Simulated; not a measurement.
# CaPb₃: a superstructure and its bands

CaPb₃ in the cubic space group Pm3̄m, a = 4.891 Å. The primitive cell is four times as large as that of a simpler lattice with one atom a cell, if the elements that take turns on its sites are counted as one. Left: every level that holds over 1.5 % of a small-cell state at that k, drawn alike. Right: the same levels with an area in proportion to that share. Taken from an LDA calculation by the program (a plane-wave cutoff of 420 eV and 8 × 8 × 8 k-points). Zero is the Fermi level. Labels are those of the small cell's zone, taken as ideal.

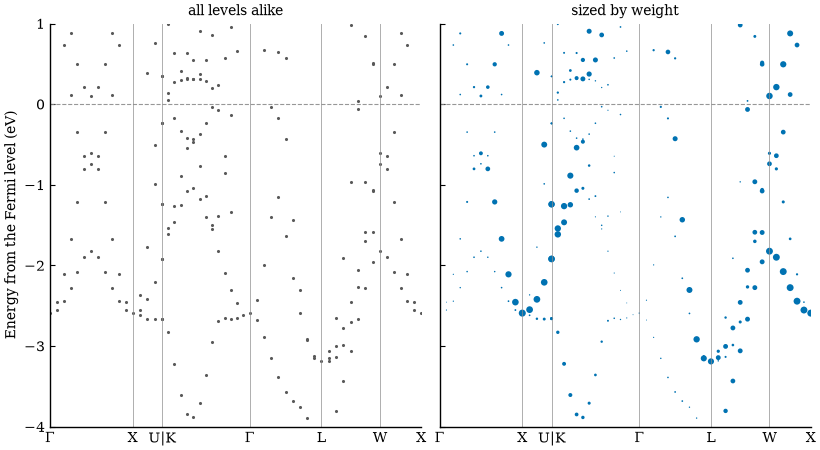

Between −4.0 eV and the Fermi level, 32 % of the weight lies in levels that hold at least 0.8 of a state (levels at one energy counted together), and 42 % in levels under half. Parts of the simple lattice's bands survive, others are split by the order. Deeper bands aren't counted, and may be mixed less or more.

**Why are some of the bands faint?** The true cell is four times as large, so four wave vectors of the small cell fold onto one, and the order mixes their states. A state's shares over them add up to one. A state that is faint here has its weight at the others.

Spin–orbit coupling is left out. It splits the 6p states of Pb by over 1 eV, so the real states there look different.

Run time: 20 s on 2 threads of Arm Neoverse V1, shared host (SCF, states at listed k-points, bands and DOS, LDA, CaPb3, 4 atoms, k-mesh 8×8×8, cutoff 420 eV, dense mesh 10×10×10).
